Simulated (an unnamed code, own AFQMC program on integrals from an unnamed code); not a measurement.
# TiCl (octet): AFQMC on the coupled-cluster ladder, def2-TZVP

Aim: compute TiCl (octet) with auxiliary-field quantum Monte Carlo on the same integrals as coupled cluster, and set the energies side by side.

Method: def2-TZVP, frozen cores; program: unnamed code, Gaussian basis, and an in-house AFQMC program on its integrals; all values are calculated.

The runs, in order: PBE (unrestricted); CCSD(T) on ROHF; r2SCAN (unrestricted); PBE0 (unrestricted); CCSDT(Q) on ROHF; B3LYP (unrestricted); wB97M-V (unrestricted); B2PLYP (unrestricted); Phaseless AFQMC, CISD trial on ROHF; Phaseless AFQMC, single-determinant trial on ROHF; Free-projection AFQMC, CISD trial on ROHF; CCSD(T) on UHF; CCSDT(Q) on UHF; Phaseless AFQMC, single-determinant trial on UHF.

3 further runs of the same task are left out: 3 that didn't finish.

## 1. The system

The geometry is a PBE0/def2-TZVP stationary point (not a proven minimum) of the parent state, kept for this charge and spin.

2 atoms, charge 0, spin multiplicity 8.

Atoms are counted from 1 here; the program's logs count them from 0.

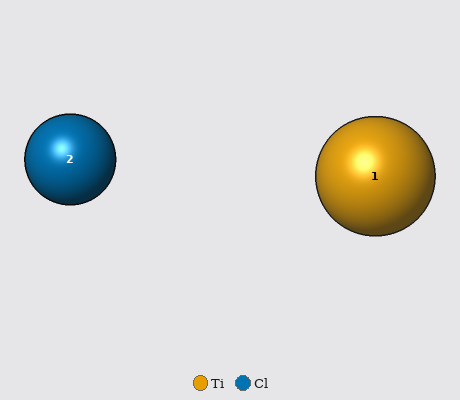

The structure; titanium amber, chlorine blue; atoms are numbered from 1 in the order of the file.

## 2. PBE (unrestricted)

The input, in.yaml:

```yaml
crystal:
  periodic: [false, false, false]
  atoms:
    - {symbol: Ti, position_ang: [0.000000, 0.000000, 0.000000]}
    - {symbol: Cl, position_ang: [0.000000, 0.000000, 3.280600]}
basis:
  gaussian: {orbitals: def2-TZVP}
magnetization: {spin_polarized: true, initial_magnetization: 7}
hamiltonian: {xc: {name: PBE}}
output: {orbitals: {seedname: orbitals}}
```

Launch:

```console
$ dft run in.yaml --threads 1 --pin off --events-out ev --progress --plain --max-ram 8192MiB --backend cpu
```

The log of the run:

```text
Functional definition: PBE
  name "PBE"
  cite "Perdew, Burke & Ernzerhof, Phys. Rev. Lett. 77, 3865 (1996) doi:10.1103/PhysRevLett.77.3865"
  parent pbe
  parameter kappa = 0.804
  parameter beta = 0.06672455060314922
  exchange = pbe_x(kappa = kappa, mu = beta*pi^2/3)
  correlation = pbe_c(beta = beta)
669 factors; their error is unknown
mean field evaluation 1: about -35561.5717 eV, gradient 1.1e2 eV
mean field evaluation 2: about -34872.2527 eV, gradient 3.1e2 eV
mean field evaluation 4: about -35600.4182 eV, gradient 4.9e1 eV
mean field evaluation 8: about -35612.0217 eV, gradient 2.4e0 eV
mean field evaluation 16: about -35612.0524 eV, gradient 2.5e-2 eV
mean field evaluation 32: about -35612.0618 eV, gradient 6.7e-1 eV
mean field evaluation 64: about -35612.0308 eV, gradient 2.1e-1 eV
mean field evaluation 96: about -35612.1837 eV, gradient 1.1e-1 eV
mean field evaluation 128: about -35611.7756 eV, gradient 3.3e-4 eV
mean field evaluation 160: about -35611.8974 eV, gradient 4.5e-1 eV
mean field evaluation 192: about -35611.8109 eV, gradient 5.8e-1 eV
mean field evaluation 224: about -35611.9003 eV, gradient 1.2e0 eV
mean field evaluation 256: about -35609.2442 eV, gradient 1.6e1 eV
mean field evaluation 288: about -35611.0434 eV, gradient 4.8e0 eV
mean field evaluation 320: about -35611.8659 eV, gradient 2.8e-2 eV
mean field -35612.18294388 eV, -1308.7235843830 hartree, gradient 3.7e-6 eV, S^2 15.753579; 20 other end points of the search recorded, 0 dependent functions left out
reference -35612.18298194 eV, -1308.7235857815 hartree; 23, 16 occupied and 59, 66 virtual orbitals, 669 factors
Total energy: -35612.18298194 eV, -1308.7235857815 hartree
```

It took 48 s on 1 thread of AMD EPYC 7R13 (Zen 3), shared host; peak memory 1.7 GiB.

From the report: ⟨S²⟩ of the determinant 15.754 (pure octet: 15.75).

## 3. CCSD(T) on ROHF

The input, in.yaml:

```yaml
crystal:
  periodic: [false, false, false]
  atoms:
    - {symbol: Ti, position_ang: [0.000000, 0.000000, 0.000000]}
    - {symbol: Cl, position_ang: [0.000000, 0.000000, 3.280600]}
basis:
  gaussian: {orbitals: def2-TZVP}
magnetization: {spin_polarized: false, initial_magnetization: 7}
correlation: {method: ccsd_t, electrons: outside_noble_gas, hamiltonian_folder: ham}
```

Launch:

```console
$ dft run in.yaml --threads 1 --pin off --events-out ev --progress --plain --max-ram 24576MiB --backend cuda --devices 0, --max-vram 18GiB
```

The log of the run, cut to the lines that bear on the results:

```text
Functional definition: HF
  name "HF"
  cite "Fock, Z. Phys. 61, 126 (1930) doi:10.1007/BF01340294"
  parent pbe
[...]
610 factors; integrals over basis functions are off by at most 6.4e-4 eV
[...]
mean field -35578.04989532 eV, -1307.4692179848 hartree, gradient 7.5e-10 eV, S^2 15.750000; 79 other end points of the search recorded, 0 dependent functions left out
[...]
determinant -35578.04989532 eV, -1307.4692179848 hartree, with singles and doubles -35583.68805531 eV, -1307.6764165427 hartree
determinant -35578.04939278 eV, -1307.4691995168 hartree, with singles and doubles -35583.68778084 eV, -1307.6764064560 hartree
determinant -35578.04935502 eV, -1307.4691981290 hartree, with singles and doubles -35583.68774979 eV, -1307.6764053149 hartree
determinant -35577.95295269 eV, -1307.4656554089 hartree, with singles and doubles -35583.45308156 eV, -1307.6677814165 hartree
[...]
determinant -35576.90835014 eV, -1307.4272669730 hartree, with singles and doubles -35583.42320768 eV, -1307.6666835718 hartree
determinant -35576.84222100 eV, -1307.4248367718 hartree, with singles and doubles -35583.37179431 eV, -1307.6647941654 hartree
determinant -35577.26851617 eV, -1307.4405028305 hartree, with singles and doubles -35583.77769043 eV, -1307.6797105723 hartree
determinant -35577.26851617 eV, -1307.4405028305 hartree, with singles and doubles -35583.78679575 eV, -1307.6800451867 hartree
14 core orbitals not correlated: weight in the atoms' cores, before any rotation towards them, 0.999 or more for the frozen orbitals, at most 0.000 for the correlated occupied ones
reference -35578.04989532 eV, -1307.4692179848 hartree; 9, 2 occupied and 59, 66 virtual orbitals, 610 factors
second order -4.54106580 eV of doubles, -0.11131736 eV of singles
cycle   1  -5.76109046 eV  change   -5.8e-7 eV  update   5.3e-6
perturbative correction -0.23253172 eV, -0.0085453832 hartree
Total energy: -35584.04351751 eV, -1307.6894795373 hartree
```

Wall time 1.9 min (1 × NVIDIA H100 80GB HBM3 with 1 thread of AMD EPYC 7R13 (Zen 3), shared host); peak host memory 1.7 GiB.

From the report: correlation -5.9936 eV; T1 0.160; largest double amplitude 0.12.

This run also writes the integrals to the folder ham.

## 4. r2SCAN (unrestricted)

The input, in.yaml:

```yaml
crystal:
  periodic: [false, false, false]
  atoms:
    - {symbol: Ti, position_ang: [0.000000, 0.000000, 0.000000]}
    - {symbol: Cl, position_ang: [0.000000, 0.000000, 3.280600]}
basis:
  gaussian: {orbitals: def2-TZVP}
magnetization: {spin_polarized: true, initial_magnetization: 7}
hamiltonian: {xc: {name: r2SCAN}}
```

Launch:

```console
$ dft run in.yaml --threads 1 --pin off --events-out ev --progress --plain --max-ram 8192MiB --backend cpu
```

The log of the run, cut to the lines that bear on the results:

```text
Functional definition: r2SCAN
  name "r2SCAN"
  cite "Furness, Kaplan, Ning, Perdew & Sun, J. Phys. Chem. Lett. 11, 8208 (2020) doi:10.1021/acs.jpclett.0c02405"
  cite "Furness, Kaplan, Ning, Perdew & Sun, J. Phys. Chem. Lett. 11, 9248 (2020) doi:10.1021/acs.jpclett.0c03077"
  parent r2scan
[...]
669 factors; their error is unknown
[...]
mean field -35621.58434959 eV, -1309.0690796705 hartree, gradient 2.1e-6 eV, S^2 15.757116; 14 other end points of the search recorded, 0 dependent functions left out
reference -35621.58436683 eV, -1309.0690803038 hartree; 23, 16 occupied and 59, 66 virtual orbitals, 669 factors
Total energy: -35621.58436683 eV, -1309.0690803038 hartree
```

Run time: 2.1 min. Hardware: 1 thread of AMD EPYC 7R13 (Zen 3), shared host; peak memory 1.7 GiB.

From the report: ⟨S²⟩ of the determinant 15.757 (pure octet: 15.75).

## 5. PBE0 (unrestricted)

in.yaml: that of step 4 with these lines changed.

```diff
@@ -8,2 +8,3 @@
 magnetization: {spin_polarized: true, initial_magnetization: 7}
-hamiltonian: {xc: {name: r2SCAN}}
+hamiltonian: {xc: {name: PBE0}}
+output: {orbitals: {seedname: orbitals}}
```

The command is unchanged.

The log of the run, cut to the lines that bear on the results:

```text
Functional definition: PBE0
  name "PBE0"
  cite "Adamo & Barone, J. Chem. Phys. 110, 6158 (1999) doi:10.1063/1.478522"
  cite "Perdew, Burke & Ernzerhof, Phys. Rev. Lett. 77, 3865 (1996) doi:10.1103/PhysRevLett.77.3865"
  parent pbe
[...]
610 factors; integrals over basis functions are off by at most 6.4e-4 eV
[...]
mean field -35613.53705811 eV, -1308.7733471630 hartree, gradient 4.9e-6 eV, S^2 15.754896; 7 other end points of the search recorded, 0 dependent functions left out
reference -35613.53708672 eV, -1308.7733482143 hartree; 23, 16 occupied and 59, 66 virtual orbitals, 610 factors
Total energy: -35613.53708672 eV, -1308.7733482143 hartree
```

It took 33 s on 1 thread of AMD EPYC 7R13 (Zen 3), shared host; peak memory 1.7 GiB.

From the report: ⟨S²⟩ of the determinant 15.755 (pure octet: 15.75).

## 6. CCSDT(Q) on ROHF

The input, in.yaml:

```yaml
crystal:
  periodic: [false, false, false]
  atoms:
    - {symbol: Ti, position_ang: [0.000000, 0.000000, 0.000000]}
    - {symbol: Cl, position_ang: [0.000000, 0.000000, 3.280600]}
basis:
  gaussian: {orbitals: def2-TZVP}
magnetization: {spin_polarized: false, initial_magnetization: 7}
correlation: {method: ccsdt_q, electrons: outside_noble_gas}
```

Launch:

```console
$ dft run in.yaml --threads 1 --pin off --events-out ev --progress --plain --max-ram 24576MiB --backend cuda --devices 0, --max-vram 18GiB
```

The log of the run, cut to the lines that bear on the results:

```text
Functional definition: HF
  name "HF"
  cite "Fock, Z. Phys. 61, 126 (1930) doi:10.1007/BF01340294"
  parent pbe
[...]
1066 factors; integrals over basis functions are off by at most 2.0e-7 eV
[...]
mean field -35578.05001804 eV, -1307.4692224947 hartree, gradient 9.5e-10 eV, S^2 15.750000; 82 other end points of the search recorded, 0 dependent functions left out
[...]
determinant -35578.05001804 eV, -1307.4692224947 hartree, with singles and doubles -35583.68817395 eV, -1307.6764209026 hartree
determinant -35578.04947756 eV, -1307.4692026321 hartree, with singles and doubles -35583.68786773 eV, -1307.6764096491 hartree
determinant -35577.95308352 eV, -1307.4656602164 hartree, with singles and doubles -35583.45318998 eV, -1307.6677854010 hartree
determinant -35577.94444877 eV, -1307.4653428953 hartree, with singles and doubles -35583.71185830 eV, -1307.6772912865 hartree
[...]
determinant -35577.26866079 eV, -1307.4405081453 hartree, with singles and doubles -35583.77782107 eV, -1307.6797153734 hartree
determinant -35577.26866079 eV, -1307.4405081453 hartree, with singles and doubles -35583.78692599 eV, -1307.6800499731 hartree
14 core orbitals not correlated: weight in the atoms' cores, before any rotation towards them, 0.999 or more for the frozen orbitals, at most 0.000 for the correlated occupied ones
reference -35578.05001804 eV, -1307.4692224947 hartree; 9, 2 occupied and 59, 66 virtual orbitals, 1066 factors
second order -4.54106615 eV of doubles, -0.11131635 eV of singles
cycle   1  -5.33750631 eV  change   -6.8e-1 eV  update   7.8e-2
[...]
cycle  23  -6.06456588 eV  change    3.3e-7 eV  update   8.0e-7
perturbative correction -0.04915567 eV, -0.0018064376 hartree
WARN: the results are in doubt because among natural orbitals the method converges to other amplitudes
Total energy: -35584.16373959 eV, -1307.6938976175 hartree
In doubt: among natural orbitals the method converges to other amplitudes
```

It took 91 s on 1 × NVIDIA H100 80GB HBM3 with 1 thread of AMD EPYC 7R13 (Zen 3), shared host; peak host memory 1.7 GiB.

From the report: correlation -6.1137 eV; T1 0.228; largest double amplitude 0.26. Mind the lines of doubt at the end of the log.

## 7. B3LYP (unrestricted)

The input, in.yaml:

```yaml
crystal:
  periodic: [false, false, false]
  atoms:
    - {symbol: Ti, position_ang: [0.000000, 0.000000, 0.000000]}
    - {symbol: Cl, position_ang: [0.000000, 0.000000, 3.280600]}
basis:
  gaussian: {orbitals: def2-TZVP}
magnetization: {spin_polarized: true, initial_magnetization: 7}
hamiltonian: {xc: {name: B3LYP}}
```

Launch:

```console
$ dft run in.yaml --threads 1 --pin off --events-out ev --progress --plain --max-ram 8192MiB --backend cpu
```

The log of the run, cut to the lines that bear on the results:

```text
Functional definition: B3LYP
  name "B3LYP"
  cite "Stephens, Devlin, Chabalowski & Frisch, J. Phys. Chem. 98, 11623 (1994) doi:10.1021/j100096a001"
  cite "Becke, Phys. Rev. A 38, 3098 (1988) doi:10.1103/PhysRevA.38.3098"
  cite "Lee, Yang & Parr, Phys. Rev. B 37, 785 (1988) doi:10.1103/PhysRevB.37.785"
  cite "Vosko, Wilk & Nusair, Can. J. Phys. 58, 1200 (1980) doi:10.1139/p80-159"
[...]
610 factors; integrals over basis functions are off by at most 6.4e-4 eV
[...]
mean field -35623.78643291 eV, -1309.1500047398 hartree, gradient 3.4e-6 eV, S^2 15.753745; 7 other end points of the search recorded, 0 dependent functions left out
reference -35623.78663749 eV, -1309.1500122578 hartree; 23, 16 occupied and 59, 66 virtual orbitals, 610 factors
Total energy: -35623.78663749 eV, -1309.1500122578 hartree
```

It took 33 s on 1 thread of AMD EPYC 7R13 (Zen 3), shared host; peak memory 1.7 GiB.

From the report: ⟨S²⟩ of the determinant 15.754 (pure octet: 15.75).

## 8. wB97M-V (unrestricted)

in.yaml: that of step 7 with these lines changed.

```diff
@@ -8,2 +8,3 @@
 magnetization: {spin_polarized: true, initial_magnetization: 7}
-hamiltonian: {xc: {name: B3LYP}}
+hamiltonian: {xc: {name: wB97M-V}}
+output: {orbitals: {seedname: orbitals}}
```

Same command.

The log of the run, cut to the lines that bear on the results:

```text
Functional definition: wB97M-V
  name "wB97M-V"
  cite "Mardirossian & Head-Gordon, J. Chem. Phys. 144, 214110 (2016) doi:10.1063/1.4952647"
  cite "Becke, J. Chem. Phys. 107, 8554 (1997) doi:10.1063/1.475007"
  cite "Vydrov & Van Voorhis, J. Chem. Phys. 133, 244103 (2010) doi:10.1063/1.3521275"
  # Of w^i u^j: cxij and so on, Table III.
[...]
  gx(w, u) = 1 - cx + cx01*u + cx10*w
  gss(w, u) = css00 + css04*u^4 + css10*w + css20*w^2 + css43*w^4*u^3
  gos(w, u) = cos00 + cos10*w + (cos20 + cos21*u)*w^2 + (cos60 + cos61*u)*w^6
[...]
      + integral(e_c_pw_mod_opposite_spin*gos(b97_w_opposite, b97_u_opposite)) + vv10(b, c)
610 factors; integrals over basis functions are off by at most 6.4e-4 eV
132 factors; integrals over basis functions are off by at most 3.6e-4 eV
[...]
mean field -35620.27768210 eV, -1309.0210605259 hartree, gradient 5.9e-6 eV, S^2 15.753144; 7 other end points of the search recorded, 0 dependent functions left out
reference -35620.27771934 eV, -1309.0210618942 hartree; 23, 16 occupied and 59, 66 virtual orbitals, 610 factors
Total energy: -35620.27771934 eV, -1309.0210618942 hartree
```

Wall time 2.3 min (1 thread of AMD EPYC 7R13 (Zen 3), shared host); peak memory 1.7 GiB.

From the report: ⟨S²⟩ of the determinant 15.753 (pure octet: 15.75).

## 9. B2PLYP (unrestricted)

in.yaml: that of step 8 with these lines changed.

```diff
@@ -8,3 +8,3 @@
 magnetization: {spin_polarized: true, initial_magnetization: 7}
-hamiltonian: {xc: {name: wB97M-V}}
-output: {orbitals: {seedname: orbitals}}
+hamiltonian: {xc: {name: B2PLYP}}
+correlation: {electrons: outside_noble_gas}
```

Same command.

The log of the run, cut to the lines that bear on the results:

```text
Functional definition: B2PLYP
  name "B2PLYP"
  cite "Grimme, J. Chem. Phys. 124, 034108 (2006) doi:10.1063/1.2148954"
  cite "Becke, Phys. Rev. A 38, 3098 (1988) doi:10.1103/PhysRevA.38.3098"
  cite "Lee, Yang & Parr, Phys. Rev. B 37, 785 (1988) doi:10.1103/PhysRevB.37.785"
[...]
610 factors; integrals over basis functions are off by at most 6.4e-4 eV
[...]
mean field -35610.30210593 eV, -1308.6544648632 hartree, gradient 4.5e-6 eV, S^2 15.756611; 10 other end points of the search recorded, 0 dependent functions left out
14 core orbitals not correlated: weight in the atoms' cores, before any rotation towards them, 0.999 or more for the frozen orbitals, at most 0.000 for the correlated occupied ones
reference -35610.30223771 eV, -1308.6544697060 hartree; 9, 2 occupied and 59, 66 virtual orbitals, 610 factors
second order -6.18365528 eV of doubles, -0.00000000 eV of singles
Total energy: -35611.97182464 eV, -1308.7158258939 hartree
```

It took 1.9 min on 1 thread of AMD EPYC 7R13 (Zen 3), shared host; peak memory 1.7 GiB.

From the report: ⟨S²⟩ of the determinant 15.757 (pure octet: 15.75).

## 10. Phaseless AFQMC, CISD trial on ROHF

It reads the integrals that the CCSD(T) run on this determinant wrote.

Launch:

```console
$ afqmc ham --method phaseless --trial cisd --walkers 3400 --populations 20 --least-time 60 --time-step 0.005 --steps-per-block 50 --equilibration-blocks 40 --max-blocks 4000 --target-error 0.0002 --factor-cut 1e-05 --start spin_pure --seed 516 --release-times 0.24,0.5,1,1.5 --release-step 0.02 --release-every 3 --taylor-order 6
```

The log of the run:

```text
orbitals 68  electrons 9 2  factors 479 of 610
reference energy -1307.46921798 Eh
CCSD correlation -0.21171632 Eh in 26 cycles, weight of the determinant in the CISD state 0.5446
energy of the start -1307.680928 Eh
 block  time / (1/Eh)  mean weight  energy / Eh
     1     0.250  0.9998  -1307.679112
     2     0.500  1.0000  -1307.680759
     3     0.750  1.0000  -1307.682802
     4     1.000  0.9998  -1307.683895
     5     1.250  0.9996  -1307.684887
     6     1.500  0.9998  -1307.685780
     7     1.750  1.0000  -1307.686932
     8     2.000  1.0001  -1307.686980
     9     2.250  0.9998  -1307.687612
    10     2.500  1.0001  -1307.687738
    11     2.750  1.0002  -1307.687719
    16     4.000  0.9999  -1307.688014
    21     5.250  0.9999  -1307.689271
    26     6.500  1.0002  -1307.691265
    31     7.750  1.0003  -1307.689557
    36     9.000  0.9999  -1307.686706
    41    10.250  1.0004  -1307.686461
    46    11.500  0.9992  -1307.686169
    51    12.750  0.9999  -1307.687446
    56    14.000  0.9998  -1307.687561
    61    15.250  1.0003  -1307.687887
    66    16.500  0.9996  -1307.686287
    71    17.750  0.9998  -1307.682632
    76    19.000  0.9996  -1307.687966
    81    20.250  0.9985  -1307.686051
    86    21.500  0.9992  -1307.684946
    91    22.750  1.0000  -1307.686172
    96    24.000  0.9996  -1307.682399
   101    25.250  0.9995  -1307.685410
   106    26.500  1.0004  -1307.685872
   111    27.750  1.0000  -1307.686054
   116    29.000  0.9991  -1307.684598
   121    30.250  0.9995  -1307.684327
   126    31.500  0.9994  -1307.675959
   131    32.750  0.9989  -1307.684232
   136    34.000  0.9999  -1307.681691
   141    35.250  1.0001  -1307.684874
   146    36.500  1.0004  -1307.685406
   151    37.750  1.0004  -1307.681124
   156    39.000  0.9999  -1307.687074
   161    40.250  1.0005  -1307.679806
   166    41.500  1.0006  -1307.684206
   171    42.750  1.0002  -1307.684223
   176    44.000  1.0003  -1307.682758
   181    45.250  0.9999  -1307.682337
   186    46.500  0.9993  -1307.681803
   191    47.750  0.9996  -1307.683937
   196    49.000  0.9996  -1307.687005
   201    50.250  1.0002  -1307.688214
   206    51.500  0.9999  -1307.683043
   211    52.750  1.0010  -1307.684324
   216    54.000  1.0005  -1307.686040
   221    55.250  0.9994  -1307.683325
   226    56.500  0.9998  -1307.684935
   231    57.750  1.0002  -1307.683900
error from the spread of 20 populations
released: time / (1/Eh)  energy / Eh  error  mean overlap
  0.24  -1307.686365  0.000162  1.0001
  0.50  -1307.673671  0.017717  0.9984
  1.00  -1307.692491  0.002529  0.9988
  1.50  -1307.689345  0.000542  0.9956
energy -1307.684797 +/- 0.000246 Eh
```

Hardware: 1 × NVIDIA H100 80GB HBM3 with 2 threads of AMD EPYC 7R13 (Zen 3), shared host.

Energy -35583.9161 ± 0.0067 eV. Caveats: constraint bias not in the error.

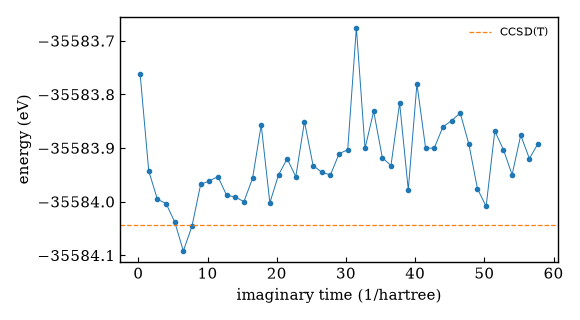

Block energies along the walk.

## 11. Phaseless AFQMC, single-determinant trial on ROHF

It reads the integrals that the CCSD(T) run on this determinant wrote.

Launch:

```console
$ afqmc ham --method phaseless --trial hf --walkers 3400 --populations 20 --least-time 40 --time-step 0.005 --steps-per-block 20 --equilibration-blocks 160 --max-blocks 4000 --target-error 0.001 --factor-cut 1e-05 --start spin_pure --seed 5027 --taylor-order 6
```

The log of the run:

```text
orbitals 68  electrons 9 2  factors 479 of 610
reference energy -1307.46921798 Eh
CCSD correlation -0.21171632 Eh in 26 cycles, weight of the determinant in the CISD state 0.5446
energy of the start -1307.469223 Eh
 block  time / (1/Eh)  mean weight  energy / Eh
     1     0.100  1.0014  -1307.514410
     2     0.200  1.0011  -1307.546900
     3     0.300  1.0011  -1307.571993
     4     0.400  1.0011  -1307.589846
     5     0.500  1.0010  -1307.607061
     6     0.600  1.0008  -1307.618409
     7     0.700  1.0012  -1307.629010
     8     0.800  1.0007  -1307.636602
     9     0.900  1.0006  -1307.644541
    10     1.000  1.0007  -1307.649479
    13     1.300  1.0004  -1307.660921
    19     1.900  1.0003  -1307.673458
    25     2.500  0.9996  -1307.678988
    31     3.100  0.9999  -1307.680815
    37     3.700  0.9999  -1307.679702
    43     4.300  0.9998  -1307.681220
    49     4.900  0.9996  -1307.681907
    55     5.500  0.9997  -1307.679797
    61     6.100  0.9999  -1307.677965
    67     6.700  1.0005  -1307.679105
    73     7.300  0.9998  -1307.680604
    79     7.900  1.0000  -1307.676673
    85     8.500  1.0001  -1307.675496
    91     9.100  1.0002  -1307.676503
    97     9.700  1.0002  -1307.669728
   103    10.300  1.0001  -1307.669266
   109    10.900  1.0002  -1307.674626
   115    11.500  0.9993  -1307.673055
   121    12.100  0.9996  -1307.672194
   127    12.700  0.9999  -1307.669542
   133    13.300  0.9995  -1307.673063
   139    13.900  0.9997  -1307.671853
   145    14.500  1.0004  -1307.670702
   151    15.100  1.0002  -1307.675575
   157    15.700  0.9993  -1307.671670
   163    16.300  0.9988  -1307.675135
   169    16.900  0.9994  -1307.667694
   175    17.500  1.0006  -1307.671658
   181    18.100  1.0000  -1307.674820
   187    18.700  1.0000  -1307.674971
   193    19.300  0.9997  -1307.670861
   199    19.900  1.0003  -1307.671023
   205    20.500  0.9998  -1307.668778
   211    21.100  1.0004  -1307.671826
   217    21.700  1.0007  -1307.672617
   223    22.300  1.0005  -1307.666590
   229    22.900  0.9990  -1307.667123
   235    23.500  1.0006  -1307.671510
error from the spread of 20 populations
energy -1307.671195 +/- 0.000872 Eh
```

Energy -35583.5460 ± 0.0237 eV. Caveats: constraint bias not in the error.

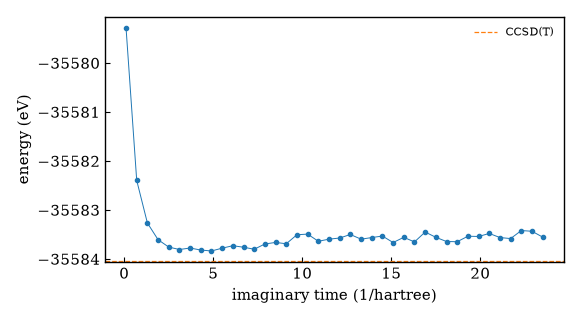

Block energies along the walk.

(Part 1 of 2 ends here.)
